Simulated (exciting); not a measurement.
# Core excitons at the Ti K edge of BaTiO3, part 2 of 3

Wanted: the near-edge spectrum and the bound core excitons at the Ti K edge of BaTiO3.

exciting sodium; X-ray absorption, core-level Bethe-Salpeter equation, exchange and statically screened direct term, Tamm-Dancoff, all-electron LAPW+lo PBEsol.

So far. Step 3 (A richer basis for the empty states): Against the first ground state the total energy moves by -8 meV an atom and the gap by 0.00 eV.

The database entry behind the starting cell differs from later determinations by our own check (c/a about 0.6 % short), so it need not match the best structure at ambient conditions.

## 4. Screening, kernels and BSE for Ti atom 2

The absorber has 1 O at 1.89 Å, 4 O at 2.00 Å and 1 O at 2.13 Å (distorted octahedral, site symmetry 4mm).

File input.xml:

```
<input>
  <title>BaTiO3</title>
  <structure speciespath="." autormt="false" epslat="1.0e-5">
    <crystal>
      <basevect>7.5585265519 0.0000000000 0.0000000000</basevect>
      <basevect>0.0000000000 7.5585265519 0.0000000000</basevect>
      <basevect>0.0000000000 0.0000000000 7.5929195674</basevect>
    </crystal>
    <species speciesfile="Ba.xml" rmt="2.212">
      <atom coord="0.0000000000 0.0000000000 0.0000000000"/>
    </species>
    <species speciesfile="Ti.xml" rmt="2.011">
      <atom coord="0.5000000000 0.5000000000 0.4900000000"/>
    </species>
    <species speciesfile="O.xml" rmt="1.458">
      <atom coord="0.0000000000 0.5000000000 0.5170000000"/>
      <atom coord="0.5000000000 0.0000000000 0.5170000000"/>
      <atom coord="0.5000000000 0.5000000000 0.0190000000"/>
    </species>
  </structure>
  <groundstate do="skip" xctype="GGA_PBE_SOL" ngridk="4 4 4" rgkmax="7" gmaxvr="14" nempty="8" swidth="0.001" maxscl="100" epsengy="1e-5"/>
  <xs xstype="BSE" ngridk="4 4 3" ngridq="4 4 3" vkloff="0.097 0.273 0.493" rgkmax="7" nempty="45" gqmax="3" lmaxapwwf="5" lmaxemat="2" broad="0.01727" tevout="true">
    <energywindow intv="178.078 179.695" points="439"/>
    <screening screentype="full" nempty="65"/>
    <BSE xas="true" xasspecies="2" xasatom="1" xasedge="K" bsetype="singlet" nstlxas="1 41"/>
    <qpointset>
      <qpoint>0 0 0</qpoint>
    </qpointset>
    <plan>
      <doonly task="xsgeneigvec"/>
      <doonly task="writepmatxs"/>
      <doonly task="scrgeneigvec"/>
      <doonly task="scrwritepmat"/>
      <doonly task="screen"/>
      <doonly task="scrcoulint"/>
      <doonly task="exccoulint"/>
    </plan>
  </xs>
</input>
```

File input.xml for the last start (plan only):

```
  <plan>
    <doonly task="bse"/>
  </plan>
```

Launch:

```
OMP_NUM_THREADS=1 mpirun -n 4 exciting
OMP_NUM_THREADS=4 exciting
```

Numbers of over 12 decimals in the logs are rounded to 6 here.

What it wrote:

```text
| EXCITING SODIUM started for task xsgeneigvec ( 301)                          =
One-shot GS runs for BSE calculations
One-shot GS runs for k+qmt/2 grids
Info(xsgeneigvec): Generating eigenvectors for Q-point      1
Info(xsgeneigvec): Generation of eigenvectors finished
| EXCITING SODIUM started for task writepmatxs ( 320)                          =
Info(writepmatxs): Momentum matrix elements finished
| EXCITING SODIUM started for task scrgeneigvec ( 401)                         =
One-shot GS runs for BSE calculations
One-shot GS runs for k+qmt/2 grids
Info(xsgeneigvec): Generating eigenvectors for Q-point      1
Using screening GS parameters.
Info(xsgeneigvec): Generation of eigenvectors finished
| EXCITING SODIUM started for task scrwritepmat ( 420)                         =
Info(writepmatxs): Momentum matrix elements finished
Info(scrwritepmat): Momentum matrix elements for screening finished
| EXCITING SODIUM started for task screen ( 430)                               =
Info(screenlauncher): Calculating screening for unshifted q-grid.
Info(screenlauncher): Number of q points:      18
Info(screenlauncher): lowest (partially)  unoccupied state:     26
Info(screenlauncher): highest (partially) occupied state  :     25
Info(screenlauncher): number of occupied states considered:   25
Info(screenlauncher): number of unoccupied states considered:   66
Info(screenlauncher): Starting loop over q-points
Info(screenlauncher): Screening for unshifted q-grid finished
Info(screenlauncher): Screening finished
| EXCITING SODIUM started for task scrcoulint ( 440)                           =
Info(scrcoulintlauncher): Setting up screened Coulomb interaction matrix W.
Info(scrcoulintlauncher): Using momentum transfer vectors from list :   1 to  1
Info(scrcoulintlauncher): Calculating screened Coulomb interaction matrix W
Info(scrcoulintlauncher): Momentum transfer list index: iqmt=  1
Info(scrcoulintlauncher): Momentum transfer: vqmtl=   0.000   0.000   0.000
Info(scrcoulintlauncher): Calculating RR block of W
Info(scrcoulint): Inspecting occupations...
Info(setranges_modxs): Number of non-reduced k-points:       48
Info(setranges_modxs): Number of states considered:       71
Info(setranges_modxs): Number of (partially) occupied states:       10
Info(setranges_modxs): Highest (partially) occupied states:       25
Info(setranges_modxs): Number of (partially) unoccupied states:       46
Info(setranges_modxs): Lowest (partially) unoccupied states:       26
Info(scrcoulint): Selecting transitions...
Info(select_transitions): Inspecting transitions in the  band interval:
  lowest occupied state:   1
  highest occupied state:   2
  lowest unoccupied state:  26
  highest unoccupied state:  66
  Opening gap with a scissor of:      0.000/H      0.000/eV
Info(select_transitions): Number of participating transitions:    3936
Info(scrcoulint): Size of file SCCLI will be about     0.117830 GB
Info(scrcoulint): Using q-grid
Info(scrcoulint): Number of reduced q-points:     18
Info(scrcoulint): Number of non-reduced q-points:     48
Info(scrcoulint): Calculating W(G1,G2,qr) fourier coefficients
Info(scrcoulint): Calculating W matrix elements
Info(scrcoulintlauncher): Screened coulomb interaction finished for iqmt=   1
| EXCITING SODIUM started for task exccoulint ( 441)                           =
Info(exccoulintlauncher): Setting up exchange interaction matrix V.
Info(exccoulintlauncher): Using momentum transfer vectors from list :   1 to  1
Info(exccoulintlauncher):Calculating exchange interaction matrix V
Info(exccoulintlauncher): Momentum transfer list index: iqmt=  1
Info(exccoulintlauncher): Momentum transfer: vqmtl=   0.000   0.000   0.000
Info(exccoulintlauncher): Calculating RR block of V
Info(exccoulint): Inspecting occupations...
Info(setranges_modxs): Number of non-reduced k-points:       48
Info(setranges_modxs): Number of states considered:       71
Info(setranges_modxs): Number of (partially) occupied states:       10
Info(setranges_modxs): Highest (partially) occupied states:       25
Info(setranges_modxs): Number of (partially) unoccupied states:       46
Info(setranges_modxs): Lowest (partially) unoccupied states:       26
Info(exccoulint): Selecting transitions...
Info(select_transitions): Inspecting transitions in the  band interval:
  lowest occupied state:   1
  highest occupied state:   2
  lowest unoccupied state:  26
  highest unoccupied state:  66
  Opening gap with a scissor of:      0.000/H      0.000/eV
Info(select_transitions): Number of participating transitions:    3936
Info(exccoulint): Size of file EXCLI will be about     0.117830 GB
Info(exccoulint): Generating plane wave matrix elements for momentum transfer iqmt=   1
  Timing (in seconds)	   :     556.067
Info(exccoulint): Generating V matrix elements
Info(exccoulint): Zeroing Coulomb potential at G+qmt index:  1
Info(exccoulintlauncher): Exchange interaction finished for iqmt=   1
| EXCITING SODIUM started for task bse ( 445)                                  =
Info(bselauncher): Init time:    1.437989
Info(bselauncher): Setting up and diagonalizing BSE Hamiltonian.
Info(bselauncher): Using momentum transfer vectors from list :   1 to  1
Info(bselauncher): Distributing qmt-points over   1 processes.
Info(bselauncher): BSE type: singlet
Info(bselauncher): Momentum transfer list index: iqmt=  1
Info(bselauncher): Momentum transfer: vqmtl=   0.000   0.000   0.000
Info(bse): Inspecting occupations...
Info(setranges_modxs): Number of non-reduced k-points:       48
Info(setranges_modxs): Number of states considered:       71
Info(setranges_modxs): Number of (partially) occupied states:       10
Info(setranges_modxs): Highest (partially) occupied states:       25
Info(setranges_modxs): Number of (partially) unoccupied states:       46
Info(setranges_modxs): Lowest (partially) unoccupied states:       26
Info(select_transitions): Inspecting transitions in the  band interval:
  lowest occupied state:   1
  highest occupied state:   2
  lowest unoccupied state:  26
  highest unoccupied state:  66
  Opening gap with a scissor of:      0.000/H      0.000/eV
Info(select_transitions): Number of participating transitions:    3936
Info(bse): Selecting transitions...
Info(bse):bsegap (eV):  4857.885084
Info(bse): Assembling BSE matrix
  RR/RA blocks of global BSE-Hamiltonian:
  Size of the Hamiltonian:    3936
  Number of k-points:      48
  Distributing matrix to   1 processes
  Local matrix shape   3936 x  3936
Info(bse): max local RAM needed for BSE matrices ~     0.230850 GB
Info(setup_bse_block): Setting up RR part of hamiltonian
Info(setup_bse_block): Singlet spin state
Info(bse): Diagonalizing RR Hamiltonian (TDA)
Info(bse): Invoking Lapack routine ZHEEVR
      3936 eigen solutions found in the interval:
         i1=       1 i2=    3936
Info(bse): Writing excition energies and oscillator strengths to text file.
Info(makespectrum_dist): Making spectrum using formula for coupling with time reversed AR basis.
Info(makespectrum_dist): Using formalism for vanishing momentum transfer.
Info(writederived): Writing quantities derived from the macroscopic dielectric function.
Info(bselauncher): Spectrum finished for iqmt=  1
Info(bselauncher): All done for BSE type singlet
```

Elapsed: 26 min, on 4 MPI ranks of Arm Neoverse V1, shared host.

Wall time by task: xsgeneigvec 22 s, writepmatxs 10 s, scrgeneigvec 19 s, scrwritepmat 6.5 s, screen 6.8 min, scrcoulint 8.3 min, exccoulint 9.3 min, bse 36 s.

The Ti K spectrum of Ti atom 2 (energy from the Kohn–Sham onset, core level to the lowest empty state found on the meshes used, 4857.74 eV; the ground-state mesh sets it, and the shifted mesh has its lowest transition 0.14 eV above it; Im ε scaled to the maximum of the singlet run; cut below the end of the band set):

```
E (eV)  isotropic  ε ⊥ c  ε ∥ c
  -2.0       0.01   0.01   0.02
  -1.0       0.03   0.01   0.06
   0.0       0.02   0.02   0.02
   1.0       0.03   0.02   0.03
   2.0       0.05   0.04   0.07
   3.0       0.10   0.08   0.14
   4.0       0.08   0.09   0.07
   5.0       0.07   0.07   0.06
   6.0       0.07   0.07   0.06
   7.0       0.07   0.07   0.06
   8.0       0.09   0.09   0.09
   9.0       0.10   0.09   0.10
  10.0       0.12   0.12   0.13
  11.0       0.21   0.20   0.22
  12.0       0.26   0.25   0.27
  13.0       0.42   0.39   0.49
  14.0       0.98   1.00   0.95
  15.0       0.88   0.93   0.80
  16.0       0.55   0.53   0.58
  17.0       0.35   0.34   0.36
  18.0       0.49   0.53   0.39
  19.0       0.39   0.41   0.36
  20.0       0.32   0.28   0.41
  21.0       0.38   0.37   0.40
  22.0       0.50   0.53   0.43
  23.0       0.44   0.50   0.32
  24.0       0.42   0.48   0.31
  25.0       0.48   0.44   0.55
  26.0       0.36   0.33   0.44
```

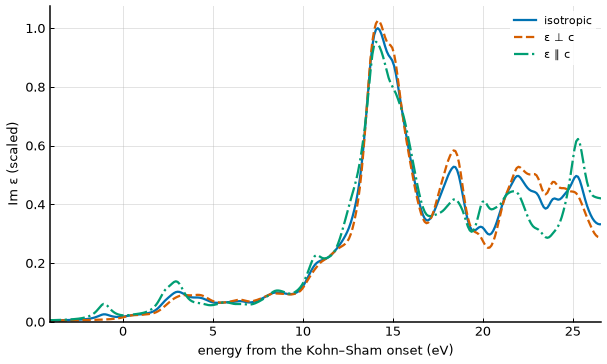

The Ti K edge of Ti atom 2.

Maxima (height): 14.2 eV (1.00), 18.4 eV (0.53), 19.9 eV (0.32), 22.0 eV (0.50) and 25.2 eV (0.50).

The Hamiltonian has 3936 rows. The lowest groups of eigenvalues and the brightest ones, on the scale above (the program counts from the shifted mesh's onset, 0.14 eV higher). Core spinors bring spin-forbidden partners, so dark means forbidden by spin or by symmetry, and the shifted mesh splits states that symmetry would keep together:

```
energy (eV)  states within 10 meV  relative strength
     -3.106                     2               dark
     -3.057                     4             0.0032
     -1.149                     2             1.1e-4
     -1.048                     2               0.18
     -0.234                     2               dark
     -0.209                     2               dark
     13.606                     2               0.76
     13.797                     4               1.00
     13.822                     2               0.75
     14.097                     4               0.51
     14.120                     4               0.49
     19.990                     2               0.48
     23.831                     4               0.47
```

## 5. Independent particles

input.xml: that of step 4 with these lines changed.

```diff
@@ -24,3 +24,3 @@
     <screening screentype="full" nempty="65"/>
-    <BSE xas="true" xasspecies="2" xasatom="1" xasedge="K" bsetype="singlet" nstlxas="1 41"/>
+    <BSE xas="true" xasspecies="2" xasatom="1" xasedge="K" bsetype="IP" nstlxas="1 41"/>
     <qpointset>
@@ -29,9 +29,3 @@
     <plan>
-      <doonly task="xsgeneigvec"/>
-      <doonly task="writepmatxs"/>
-      <doonly task="scrgeneigvec"/>
-      <doonly task="scrwritepmat"/>
-      <doonly task="screen"/>
-      <doonly task="scrcoulint"/>
-      <doonly task="exccoulint"/>
+      <doonly task="bse"/>
     </plan>
```

Launch:

```
OMP_NUM_THREADS=4 exciting
```

What it wrote:

```text
| EXCITING SODIUM started for task bse ( 445)                                  =
Info(bselauncher): Init time:    1.431071
Info(bselauncher): Setting up and diagonalizing BSE Hamiltonian.
Info(bselauncher): Using momentum transfer vectors from list :   1 to  1
Info(bselauncher): Distributing qmt-points over   1 processes.
Info(bselauncher): BSE type: IP
Info(bselauncher): Momentum transfer list index: iqmt=  1
Info(bselauncher): Momentum transfer: vqmtl=   0.000   0.000   0.000
Info(bse): Inspecting occupations...
Info(setranges_modxs): Number of non-reduced k-points:       48
[...]
highest unoccupied state:  66
  Opening gap with a scissor of:      0.000/H      0.000/eV
Info(select_transitions): Number of participating transitions:    3936
Info(bse): Selecting transitions...
Info(bse):bsegap (eV):  4857.885084
Info(bse): IP requested, nothing much to do
Info(bse): Writing excition energies and oscillator strengths to text file.
Info(makespectrum_dist): Making spectrum using formula for coupling with time reversed AR basis.
Info(makespectrum_dist): Using formalism for vanishing momentum transfer.
Info(writederived): Writing quantities derived from the macroscopic dielectric function.
Info(bselauncher): Spectrum finished for iqmt=  1
Info(bselauncher): All done for BSE type IP
```

Elapsed: 3 s, on 4 threads.

Maxima (height): 3.7 eV (0.11), 15.7 eV (0.92), 19.0 eV (0.58), 22.5 eV (0.49) and 25.7 eV (0.54). Against the singlet run the r.m.s. difference is 36 %. Moving the earlier curve by +1.0 eV leaves 12 %. The highest maximum lies at 15.7 eV (0.92), against 14.2 eV (1.00).

## 6. Exchange alone

input.xml: that of step 5 with these lines changed.

```diff
@@ -24,3 +24,3 @@
     <screening screentype="full" nempty="65"/>
-    <BSE xas="true" xasspecies="2" xasatom="1" xasedge="K" bsetype="IP" nstlxas="1 41"/>
+    <BSE xas="true" xasspecies="2" xasatom="1" xasedge="K" bsetype="RPA" nstlxas="1 41"/>
     <qpointset>
```

Launch:

```
OMP_NUM_THREADS=4 exciting
```

What it wrote:

```text
| EXCITING SODIUM started for task bse ( 445)                                  =
Info(bselauncher): Init time:    1.432082
Info(bselauncher): Setting up and diagonalizing BSE Hamiltonian.
Info(bselauncher): Using momentum transfer vectors from list :   1 to  1
Info(bselauncher): Distributing qmt-points over   1 processes.
Info(bselauncher): BSE type: RPA
Info(bselauncher): Momentum transfer list index: iqmt=  1
Info(bselauncher): Momentum transfer: vqmtl=   0.000   0.000   0.000
Info(bse): Inspecting occupations...
Info(setranges_modxs): Number of non-reduced k-points:       48
[...]
Info(setup_bse_block): Setting up RR part of hamiltonian
Info(setup_bse_block): Using RPA approximation
Info(bse): Diagonalizing RR Hamiltonian (TDA)
Info(bse): Invoking Lapack routine ZHEEVR
      3936 eigen solutions found in the interval:
         i1=       1 i2=    3936
Info(bse): Writing excition energies and oscillator strengths to text file.
Info(makespectrum_dist): Making spectrum using formula for coupling with time reversed AR basis.
Info(makespectrum_dist): Using formalism for vanishing momentum transfer.
Info(writederived): Writing quantities derived from the macroscopic dielectric function.
Info(bselauncher): Spectrum finished for iqmt=  1
Info(bselauncher): All done for BSE type RPA
```

The job ended after 36 s (4 threads).

Maxima (height): 3.7 eV (0.11), 15.7 eV (0.92), 19.0 eV (0.58), 22.5 eV (0.49) and 25.7 eV (0.54). The spectrum is that of the independent-particle run within 1 %.

## 7. Direct term alone

input.xml: that of step 6 with these lines changed.

```diff
@@ -24,3 +24,3 @@
     <screening screentype="full" nempty="65"/>
-    <BSE xas="true" xasspecies="2" xasatom="1" xasedge="K" bsetype="RPA" nstlxas="1 41"/>
+    <BSE xas="true" xasspecies="2" xasatom="1" xasedge="K" bsetype="triplet" nstlxas="1 41"/>
     <qpointset>
```

Launch:

```
OMP_NUM_THREADS=4 exciting
```

What it wrote:

```text
| EXCITING SODIUM started for task bse ( 445)                                  =
Info(bselauncher): Init time:    1.447924
Info(bselauncher): Setting up and diagonalizing BSE Hamiltonian.
Info(bselauncher): Using momentum transfer vectors from list :   1 to  1
Info(bselauncher): Distributing qmt-points over   1 processes.
Info(bselauncher): BSE type: triplet
Info(bselauncher): Momentum transfer list index: iqmt=  1
Info(bselauncher): Momentum transfer: vqmtl=   0.000   0.000   0.000
Info(bse): Inspecting occupations...
[...]
Info(setup_bse_block): Setting up RR part of hamiltonian
Info(setup_bse_block): Triplet spin state
Info(bse): Diagonalizing RR Hamiltonian (TDA)
Info(bse): Invoking Lapack routine ZHEEVR
      3936 eigen solutions found in the interval:
         i1=       1 i2=    3936
Info(bse): Writing excition energies and oscillator strengths to text file.
Info(makespectrum_dist): Making spectrum using formula for coupling with time reversed AR basis.
Info(makespectrum_dist): Using formalism for vanishing momentum transfer.
Info(writederived): Writing quantities derived from the macroscopic dielectric function.
Info(bselauncher): Spectrum finished for iqmt=  1
Info(bselauncher): All done for BSE type triplet
```

Elapsed: 36 s, on 4 threads.

Maxima (height): 14.2 eV (1.00), 18.4 eV (0.53), 19.9 eV (0.32), 22.0 eV (0.50) and 25.2 eV (0.50). The spectrum is that of the singlet run within 1 %.

## 8. Broadening

Changed against the first singlet run: half width (eV) from 0.47 to 0.12.

input.xml: that of step 7 with these lines changed.

```diff
@@ -21,6 +21,6 @@
   <groundstate do="skip" xctype="GGA_PBE_SOL" ngridk="4 4 4" rgkmax="7" gmaxvr="14" nempty="8" swidth="0.001" maxscl="100" epsengy="1e-5"/>
-  <xs xstype="BSE" ngridk="4 4 3" ngridq="4 4 3" vkloff="0.097 0.273 0.493" rgkmax="7" nempty="45" gqmax="3" lmaxapwwf="5" lmaxemat="2" broad="0.01727" tevout="true">
-    <energywindow intv="178.078 179.695" points="439"/>
+  <xs xstype="BSE" ngridk="4 4 3" ngridq="4 4 3" vkloff="0.097 0.273 0.493" rgkmax="7" nempty="45" gqmax="3" lmaxapwwf="5" lmaxemat="2" broad="0.00441" tevout="true">
+    <energywindow intv="178.078 179.695" points="1099"/>
     <screening screentype="full" nempty="65"/>
-    <BSE xas="true" xasspecies="2" xasatom="1" xasedge="K" bsetype="triplet" nstlxas="1 41"/>
+    <BSE xas="true" xasspecies="2" xasatom="1" xasedge="K" bsetype="singlet" nstlxas="1 41"/>
     <qpointset>
```

Launch:

```
OMP_NUM_THREADS=4 exciting
```

What it wrote:

```text
| EXCITING SODIUM started for task bse ( 445)                                  =
Info(bselauncher): Init time:    1.448467
Info(bselauncher): Setting up and diagonalizing BSE Hamiltonian.
Info(bselauncher): Using momentum transfer vectors from list :   1 to  1
Info(bselauncher): Distributing qmt-points over   1 processes.
Info(bselauncher): BSE type: singlet
Info(bselauncher): Momentum transfer list index: iqmt=  1
Info(bselauncher): Momentum transfer: vqmtl=   0.000   0.000   0.000
Info(bse): Inspecting occupations...
[...]
Info(setup_bse_block): Setting up RR part of hamiltonian
Info(setup_bse_block): Singlet spin state
Info(bse): Diagonalizing RR Hamiltonian (TDA)
Info(bse): Invoking Lapack routine ZHEEVR
      3936 eigen solutions found in the interval:
         i1=       1 i2=    3936
Info(bse): Writing excition energies and oscillator strengths to text file.
Info(makespectrum_dist): Making spectrum using formula for coupling with time reversed AR basis.
Info(makespectrum_dist): Using formalism for vanishing momentum transfer.
Info(writederived): Writing quantities derived from the macroscopic dielectric function.
Info(bselauncher): Spectrum finished for iqmt=  1
Info(bselauncher): All done for BSE type singlet
```

Run time: 38 s. Hardware: 4 threads.

The spectrum differs from the singlet run by 26 % r.m.s. The highest maximum lies at 13.9 eV (1.52), against 14.2 eV (1.00). Only the width of each line changes; the area stays. A table step wider than the lines misses their tops.

```
E (eV)  first run  this run
  -2.0       0.01      0.00
  -1.0       0.03      0.06
   0.0       0.02      0.01
   1.0       0.03      0.02
   2.0       0.05      0.03
   3.0       0.10      0.14
   4.0       0.08      0.08
   5.0       0.07      0.05
   6.0       0.07      0.06
   7.0       0.07      0.04
   8.0       0.09      0.07
   9.0       0.10      0.09
  10.0       0.12      0.06
  11.0       0.21      0.21
  12.0       0.26      0.23
  13.0       0.42      0.32
  14.0       0.98      1.33
  15.0       0.88      1.24
  16.0       0.55      0.61
  17.0       0.35      0.24
  18.0       0.49      0.60
  19.0       0.39      0.32
  20.0       0.32      0.41
  21.0       0.38      0.38
  22.0       0.50      0.66
  23.0       0.44      0.57
  24.0       0.42      0.51
  25.0       0.48      0.53
  26.0       0.36      0.34
```

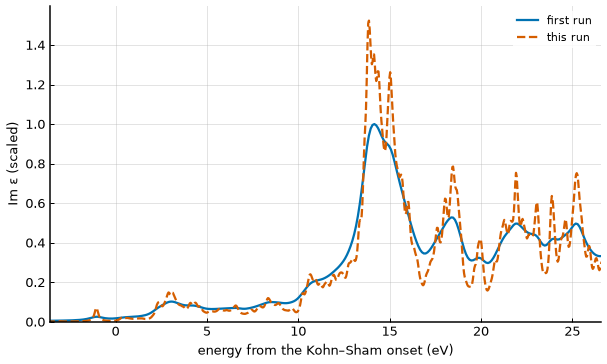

This run beside the first singlet run.

(Continued in part 3 of 3.)

[Banner, clock and machine lines of the logs are left out without a mark of their own.]

[Logs are printed without paths, hosts, clocks, repeated set-up lines and the standing remarks that a program may print on its own settings, such as how far it seeks lower states.]

[Hosts, paths, dates, database ids (printed as entryN), source tags and the programs' standing remarks are cut or masked in the printed files.]
